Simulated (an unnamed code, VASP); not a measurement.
**Cross-check of BaCo2As2 between VASP and the unnamed code**

Aim: how closely do two programs agree when they are given the same cell, functional and k mesh? The cell comes out of the VASP series on this material, whose earlier steps may have relaxed, scaled or displaced it; both programs get it as it stands.

Calculated with the unnamed code; plane waves, with VASP 6.6.1 beside it; relaxation of cell and atoms at PBE.

## Step 1: The starting structure

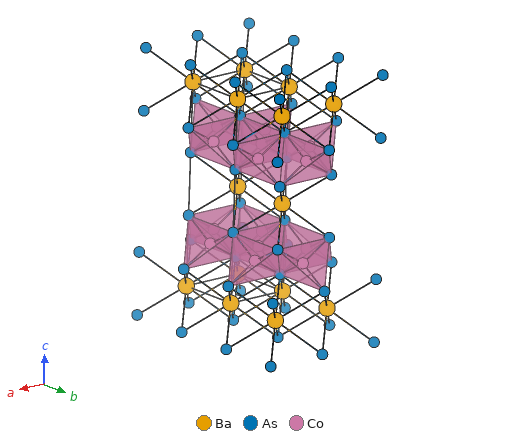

Start, viewed from a free direction; barium orange, arsenic blue, cobalt pink. 1×2×1 cells are drawn. This picture shows the conventional cell, with its axes. Some periodic images of atoms are drawn too.

## Step 2: VASP: relaxation of cell and atoms, PBE

The relaxed volume is the usual yardstick between codes: its relative difference is about their pressure difference at one cell divided by the bulk modulus.

Lines of VASP's logs that name or quote its potential files are left out.

File INCAR:

```
SYSTEM = BaCo2As2
PREC = Accurate
ENCUT = 450
EDIFF = 1E-06
NELM = 100
ISMEAR = 1
SIGMA = 0.15
LREAL = .FALSE.
ALGO = Normal
GGA = PE
NBANDS = 30
ISPIN = 2
MAGMOM = 0 0 0 2 2
LASPH = .TRUE.
LMAXMIX = 4
LORBIT = 11
LWAVE = .FALSE.
LCHARG = .FALSE.
KPAR = 8
IBRION = 2
NSW = 50
ISIF = 3
EDIFFG = -0.006
```

File POSCAR:

```
BaCo2As2
1.0
   -1.9960006494      1.9960006494      6.2814690645
    1.9960006494     -1.9960006494      6.2814690645
    1.9960006494      1.9960006494     -6.2814690645
Ba As Co
1 2 2
Direct
    0.0000000000      0.0000000000      0.0000000000
    0.3458698977      0.3458698977      0.0000000000
    0.6541301023      0.6541301023      0.0000000000
    0.2500000000      0.7500000000      0.5000000000
    0.7500000000      0.2500000000      0.5000000000
```

File KPOINTS:

```
Automatic mesh
0
Gamma
10 10 10
0 0 0
```

Potentials, in the order of the species: Ba_sv, As and Co (PBE family, release 64).

The run is started by

```bash
$ mpirun -np 8 vasp_std
```

Numbers of over 12 decimals in the logs are rounded to 6 here.

What it wrote:

```text
[banner, memory and clock lines left out]
running    8 mpi-ranks, on    1 nodes
 distrk:  each k-point on    1 cores,    8 groups
 distr:  one band on    1 cores,    1 groups

 POSCAR found type information on POSCAR BaAsCo
 POSCAR found :  3 types and       5 ions
|                                                                             |
|           W    W    AA    RRRRR   N    N  II  N    N   GGGG   !!!           |
|           W    W   A  A   R    R  NN   N  II  NN   N  G    G  !!!           |
|           W    W  A    A  R    R  N N  N  II  N N  N  G       !!!           |
|           W WW W  AAAAAA  RRRRR   N  N N  II  N  N N  G  GGG   !            |
|           WW  WW  A    A  R   R   N   NN  II  N   NN  G    G                |
|           W    W  A    A  R    R  N    N  II  N    N   GGGG   !!!           |
|                                                                             |
|     For optimal performance we recommend to set                             |
|       NCORE = 2 up to number-of-cores-per-socket                            |
|     NCORE specifies how many cores store one orbital (NPAR=cpu/NCORE).      |
|     This setting can greatly improve the performance of VASP for DFT.       |
|     The default, NCORE=1 might be grossly inefficient on modern             |
|     multi-core architectures or massively parallel machines. Do your        |
|     Unfortunately you need to use the default for GW and RPA                |
|     calculations (for HF NCORE is supported but not extensively tested      |
|     yet).                                                                   |
|                                                                             |

 LDA part: xc-table for (Slater+PW92), standard interpolation
 POSCAR, INCAR and KPOINTS ok, starting setup
 FFT: planning ... GRIDC
 FFT: planning ... GRID_SOFT
 FFT: planning ... GRID
 WAVECAR not read
 entering main loop
       N       E                     dE             d eps       ncg     rms          rms(c)
DAV:   1     0.258908390114E+03    0.25891E+03   -0.14690E+04 12240   0.113E+03
DAV:   2    -0.896447182704E+01   -0.26787E+03   -0.25272E+03 12678   0.273E+02
DAV:   3    -0.304335695791E+02   -0.21469E+02   -0.20807E+02 15134   0.902E+01
DAV:   4    -0.311378632426E+02   -0.70429E+00   -0.69910E+00 16940   0.153E+01
DAV:   5    -0.311567665645E+02   -0.18903E-01   -0.18893E-01 16048   0.229E+00    0.190E+01
DAV:   6    -0.455036516243E+02   -0.14347E+02   -0.82722E+01 15126   0.115E+02    0.393E+01
DAV:   7    -0.285456707730E+02    0.16958E+02   -0.31052E+01 15338   0.807E+01    0.635E+00
DAV:   8    -0.283675599217E+02    0.17811E+00   -0.43987E+00 18784   0.165E+01    0.310E+00
DAV:   9    -0.283642659542E+02    0.32940E-02   -0.45187E-01 16886   0.541E+00    0.106E+00
DAV:  10    -0.283690382575E+02   -0.47723E-02   -0.52993E-02 14772   0.136E+00    0.444E-01
DAV:  11    -0.283688890536E+02    0.14920E-03   -0.38791E-03 17134   0.461E-01    0.312E-01
DAV:  12    -0.283691343890E+02   -0.24534E-03   -0.12065E-03 15370   0.230E-01    0.131E-01
DAV:  13    -0.283693284887E+02   -0.19410E-03   -0.34827E-04 16106   0.154E-01    0.488E-02
DAV:  14    -0.283693525957E+02   -0.24107E-04   -0.55864E-05 15618   0.479E-02    0.248E-02
DAV:  15    -0.283693582731E+02   -0.56774E-05   -0.11264E-05 15090   0.211E-02    0.123E-02
DAV:  16    -0.283693585240E+02   -0.25090E-06   -0.26917E-06 12972   0.124E-02
   1 F= -.28369359E+02 E0= -.28368977E+02  d E =-.283694E+02  mag=     1.0283
 curvature:   0.00 expect dE= 0.000E+00 dE for cont linesearch  0.000E+00
 trial: gam= 0.00000 g(F)=  0.239E-06 g(S)=  0.125E-04 ort = 0.000E+00 (trialstep = 0.100E+01)
 search vector abs. value=  0.127E-04
 bond charge predicted
       N       E                     dE             d eps       ncg     rms          rms(c)
DAV:   1    -0.283694993552E+02   -0.14108E-03   -0.18075E-03 13722   0.430E-01    0.104E-01
DAV:   2    -0.283699910158E+02   -0.49166E-03   -0.31265E-03 15552   0.715E-01    0.209E-01
DAV:   3    -0.283693606848E+02    0.63033E-03   -0.16281E-03 15060   0.534E-01    0.211E-02
DAV:   4    -0.283693567043E+02    0.39805E-05   -0.68556E-05 13750   0.370E-02    0.134E-02
DAV:   5    -0.283693549091E+02    0.17951E-05   -0.32527E-06 14522   0.210E-02    0.561E-03
DAV:   6    -0.283693544999E+02    0.40922E-06   -0.46546E-07  7212   0.539E-03
   2 F= -.28369354E+02 E0= -.28368970E+02  d E =0.402407E-05  mag=     1.0279
 trial-energy change:    0.000004  1 .order   -0.000003   -0.000013    0.000006
 step:   0.6769(harm=  0.6769)  dis= 0.00005  next Energy=   -28.369363 (dE=-0.431E-05)
 reached required accuracy - stopping structural energy minimisation
```

OUTCAR, selected parts (step 2):

```text
ion  position               nearest neighbor table
   1  0.000  0.000  0.000-   3 3.42   2 3.42   3 3.42   2 3.42   3 3.42   2 3.42   2 3.42   3 3.42
                             4 3.72   4 3.72   5 3.72   5 3.72   5 3.72   4 3.72   4 3.72   5 3.72
   2  0.346  0.346  0.000-   4 2.33   5 2.33   4 2.33   5 2.33   1 3.42   1 3.42   1 3.42   1 3.42

  LATTYP: Found a body centered tetragonal cell.
 ALAT       =     3.9920012988
 C/A-ratio  =     3.1470275655

 Subroutine GETGRP returns: Found 16 space group operations
 (whereof 16 operations were pure point group operations)

The static configuration has the point symmetry D_4h.

 Found    102 irreducible k-points:

   k-points           NKPTS =    102   k-points in BZ     NKDIM =    102   number of bands    NBANDS=     30

   dimension x,y,z NGX =    48 NGY =   48 NGZ =   48
   dimension x,y,z NGXF=    96 NGYF=   96 NGZF=   96

   ENCUT  =  450.0 eV  33.07 Ry    5.75 a.u.  11.91 11.91 11.91*2*pi/ulx,y,z

   NELECT =      38.0000    total number of electrons

 k-points in reciprocal lattice and weights: Automatic mesh
   0.00000000  0.00000000  0.00000000       0.001
   0.10000000 -0.00000000  0.00000000       0.008
   0.20000000 -0.00000000  0.00000000       0.008
   0.30000000 -0.00000000  0.00000000       0.008
   0.40000000 -0.00000000  0.00000000       0.008
   0.50000000  0.00000000  0.00000000       0.004
   0.10000000  0.10000000  0.00000000       0.008
   0.20000000  0.10000000  0.00000000       0.016
   0.30000000  0.10000000  0.00000000       0.016
[...]
-0.40000000 -0.40000000  0.40000000       0.002
   0.50000000  0.50000000  0.50000000       0.001

 average (electrostatic) potential at core
       1 -34.3765       2 -48.7691       3 -48.7691       4 -82.4966       5 -82.4966

 E-fermi :   5.9018

 spin component 1
 k-point     1 :       0.0000    0.0000    0.0000
  band No.  band energies     occupation
    ...
     15       4.5322      1.00000
     16       4.8687      1.00000
     17       5.1320      1.00000
     18       5.1320      1.00000
     19       5.1483      1.00000
     20       6.1300     -0.02667
     21       8.0520     -0.00000
     22       8.0520     -0.00000
     23       8.5206     -0.00000
     24       8.8092     -0.00000
    ...

 k-point     2 :       0.1000   -0.0000    0.0000
  band No.  band energies     occupation
    ...
     15       4.5652      1.00000
     16       4.8231      1.00000
     17       4.9215      1.00000
     18       5.0205      1.00000
     19       5.3940      1.00001
     20       6.1475     -0.02131
     21       7.6929     -0.00000
     22       7.8803     -0.00000
     23       8.2957     -0.00000
     24       9.3895      0.00000
    ...

 k-point     3 :       0.2000   -0.0000    0.0000
  band No.  band energies     occupation
    ...
     15       4.6303      1.00000
     16       4.6954      1.00000
     17       4.7027      1.00000
     18       4.8326      1.00000
     19       5.7180      1.03546
     20       5.9874      0.09340
     21       7.5140     -0.00000
     22       7.6550     -0.00000
     23       8.0222     -0.00000
     24       9.2514      0.00000
    ...

 k-point     4 :       0.3000   -0.0000    0.0000
  band No.  band energies     occupation
    ...
     15       4.4614      1.00000
     16       4.4906      1.00000
     17       4.5974      1.00000
     18       4.7798      1.00000
     19       5.8004      0.95124
     20       6.1023     -0.03380
     21       7.1856     -0.00000
     22       7.3802     -0.00000
     23       8.2915     -0.00000
     24       9.1658      0.00000
    ...

 k-point     5 :       0.4000   -0.0000    0.0000
  band No.  band energies     occupation
    ...
     14       4.1916      1.00000
     15       4.2190      1.00000
     16       4.2948      1.00000
     17       4.5329      1.00000
     18       4.6981      1.00000
     19       5.9403      0.29016
     20       6.3911     -0.00002
     21       6.9750     -0.00000
     22       7.1027     -0.00000
     23       8.1789     -0.00000
    ...

 k-point     6 :       0.5000    0.0000    0.0000
  band No.  band energies     occupation
    ...
     14       3.9243      1.00000
     15       4.1596      1.00000
     16       4.2113      1.00000
     17       4.5424      1.00000
     18       4.6081      1.00000
     19       6.2275     -0.00442
     20       6.4446     -0.00000
     21       6.6243     -0.00000
     22       7.2019     -0.00000
     23       8.0292     -0.00000
    ...

  Total       -0.0232037     -0.0232037     -0.0017513     -0.0000000      0.0000000      0.0000000
  in kB       -0.3711907     -0.3711907     -0.0280164     -0.0000000      0.0000000      0.0000000
  external PRESSURE =      -0.2567993 kB  Pullay stress =       0.0000000 kB

  energy-cutoff  :      450.00
  volume of cell :      100.15
      direct lattice vectors                 reciprocal lattice vectors
    -1.996214350  1.996214350  6.283430782     0.000000000  0.250474104  0.079574363
     1.996214350 -1.996214350  6.283430782     0.250474104  0.000000000  0.079574363
     1.996214350  1.996214350 -6.283430782     0.250474104  0.250474104  0.000000000

 POSITION                                       TOTAL-FORCE (eV/Angst)
 -----------------------------------------------------------------------------------
      1.99621      1.99621     -6.28343         0.000000      0.000000     -0.000000
      0.00000      0.00000      4.34658        -0.000000     -0.000000     -0.003674
      0.00000      0.00000      8.22029        -0.000000     -0.000000      0.003674
      1.99621     -0.00000      3.14172         0.000000      0.000000      0.000000
     -0.00000      1.99621      3.14172         0.000000      0.000000      0.000000
 -----------------------------------------------------------------------------------
    total drift:                                0.000000     -0.000000      0.000000

  FREE ENERGIE OF THE ION-ELECTRON SYSTEM (eV)
  ---------------------------------------------------
  free  energy   TOTEN  =       -28.3693544999 eV

  energy  without entropy=      -28.3681998918  energy(sigma->0) =      -28.36896963

 reached required accuracy - stopping structural energy minimisation

 total charge
# of ion       s       p       d       tot
------------------------------------------
    1        2.008   5.593   0.354   7.955
    2        1.210   1.561   0.075   2.846
    3        1.210   1.561   0.075   2.846
    4        0.412   0.458   7.443   8.312
    5        0.412   0.458   7.443   8.312
--------------------------------------------------
tot          5.250   9.630  15.391  30.271

 magnetization (x)
# of ion       s       p       d       tot
------------------------------------------
    1        0.002   0.000   0.012   0.014
    2        0.001  -0.002  -0.002  -0.003
    3        0.001  -0.002  -0.002  -0.003
    4        0.008  -0.001   0.497   0.504
    5        0.008  -0.001   0.497   0.504
--------------------------------------------------
tot          0.019  -0.006   1.002   1.016

[... 6 further parts left out ...]
```

CONTCAR:

```
BaCo2As2
   1.00000000000000
    -1.9962143498095426    1.9962143498095426    6.2834307821281081
     1.9962143498095426   -1.9962143498095426    6.2834307821281081
     1.9962143498095426    1.9962143498095426   -6.2834307821281081
  Ba              As              Co
     1     2     2
Direct
     0.0000000000000000    0.0000000000000000    1.0000000000000000
     0.3458759355776563    0.3458759355776563    0.0000000000000000
     0.6541240644223437    0.6541240644223437    0.0000000000000000
     0.2500000000000000    0.7500000000000000    0.5000000000000000
     0.7500000000000000    0.2500000000000000    0.5000000000000000
```

(Part 1 of 2 ends here.)

[Lines on the potential files, build, host, timing and source positions are cut from VASP's logs without a mark.]

[Logs are printed without paths, hosts, clocks, repeated set-up lines and the standing remarks that a program may print on its own settings, such as how far it seeks lower states.]

[Hosts, paths, dates, database ids (printed as entryN), source tags and the programs' standing remarks are cut or masked in the printed files.]
